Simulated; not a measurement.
# Neighbours in Lu₂CdS₄, shell by shell

Lu₂CdS₄ in the cubic space group Fd3̄m, a = 10.958 Å. This is the relaxed structure, by PBEsol.

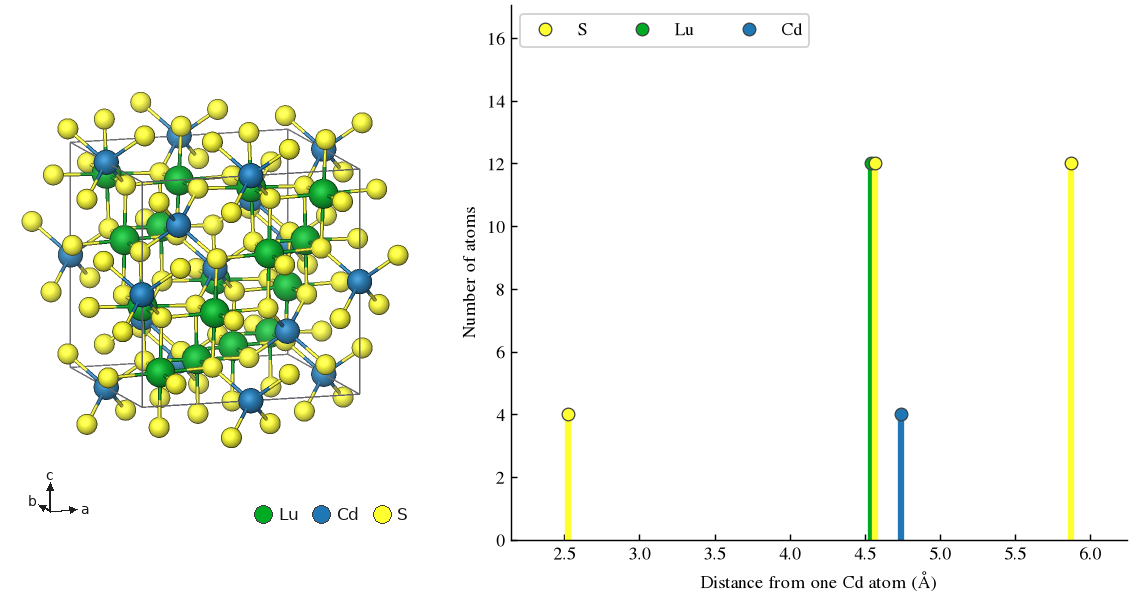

Counting outward from one Cd, the atoms come in shells: 4 S at 2.52 Å, 12 Lu at 4.54 Å, 12 S at 4.57 Å and 4 Cd at 4.74 Å. A pair distribution function has its peaks at these distances, each broadened by the atoms' motion. The nearest other Cd atoms lie 4.74 Å away, 1.88 times as far as the first shell.

| distance (Å) | element | atoms |
| --- | --- | --- |
| 2.523 | S | 4 |
| 4.543 | Lu | 12 |
| 4.572 | S | 12 |
| 4.745 | Cd | 4 |
| 5.872 | S | 12 |

The run says nothing on whether this crystal structure is the stable one.

Measured cost: 33 s on 4 threads of Arm Neoverse V1, shared host (cell relaxation, PBEsol, Lu2CdS4, 14 atoms, k-mesh 4×4×4, cutoff 420 eV).
